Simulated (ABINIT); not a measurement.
Two runs on RbCl (Pm-3m).

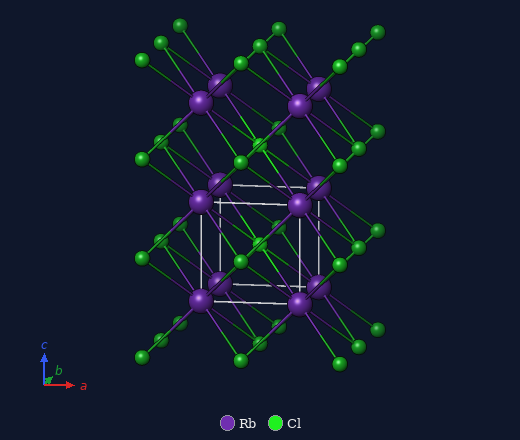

The structure (rubidium purple, chlorine green). 1×1×2 cells are drawn. Some periodic images of atoms are drawn too.

Symmetry: Pm-3m, No. 221, cubic system. The conventional cell has a = 3.936 Å, b = 3.936 Å, c = 3.936 Å, α = 90.00°, β = 90.00°, γ = 90.00°. Rb has 8 Cl at 3.41 Å nearest. Nearest to Cl lie 8 Rb at 3.41 Å. Farther neighbours and most contacts between anions are not listed.

```xyz
2
Lattice="3.9360 0.0000 0.0000 0.0000 3.9360 0.0000 0.0000 0.0000 3.9360" Properties=species:S:1:pos:R:3 pbc="T T T"
Rb    0.0000    0.0000    0.0000
Cl    1.9680    1.9680    1.9680
```

The cell and positions are those that the Materials Project relaxed with its own functionals (PBE, PBE+U or r2SCAN), kept fixed. This is not the form that RbCl usually takes at ambient conditions.

The first (ABINIT, G0W0 on LDA, norm-conserving files, 2×2×2 mesh, 48 bands, screening to 106.1 eV, Godby-Needs plasmon pole) moved the gap on the mesh from 4.52 eV to 7.26 eV.

Question: What gap does the second give (ABINIT, evGW0 on LDA, norm-conserving files, 2×2×2 mesh, 48 bands, screening to 106.1 eV, Godby-Needs plasmon pole, carried to self-consistency)?

7.68 eV, that is +0.43 eV from the first. Updating the levels in G widens the gap a little.

The 2×2×2 mesh is coarse for this cell, which bears on the long-range parts of exchange and screening.

The many-body steps are scalar-relativistic: spin-orbit coupling is not in them.

Measured cost of this study's runs, whether or not they are used above (ABINIT, LDA, RbCl, 2 atoms, cutoff 24 Ha), all on 4 MPI ranks of Arm Neoverse V1, shared host:

| run | k-mesh | bands | screening cutoff | frequencies | runs | wall time |
| --- | --- | --- | --- | --- | --- | --- |
| SCF | 6×6×6 | – | – | – | 1 | 6.8 s |
| states at fixed density | 2×2×2 | 52 | – | – | 1 | 6.3 s |
| screening | 2×2×2 | 48 | 3.9 Ha | plasmon pole | 1 | 3.4 s |
| G0W0 self-energy | 2×2×2 | 48 | 3.9 Ha | plasmon pole | 1 | 3.5 s |
| evGW0 self-energy, one cycle | 2×2×2 | 48 | 3.9 Ha | plasmon pole | 3 | 7.2 to 7.3 s each |

Each time is that of one step. Some steps read the files of earlier runs, which need not all be listed here.

[Paths, hosts, dates, memory and timing lines, banners, echoed tables and standing remarks are left out of the program output.]

[Logs are printed without paths, hosts, clocks, repeated set-up lines and the standing remarks that a program may print on its own settings, such as how far it seeks lower states.]

[Runs of the session that timed out or met a known fault of the program may be left out.]

[Hosts, paths, dates, database ids (printed as entryN), source tags and the programs' standing remarks are cut or masked in the printed files.]

[G0W0 gaps are taken among the corrected bands and points alone; a level outside them can change the order at an edge.]

[Where the unnamed code stands beside ABINIT at settings called matched, ABINIT's density can come from a denser mesh and the files from another edition; pairs whose starting gaps differed by over 0.03 eV were left out, so agreement reads better than it is.]
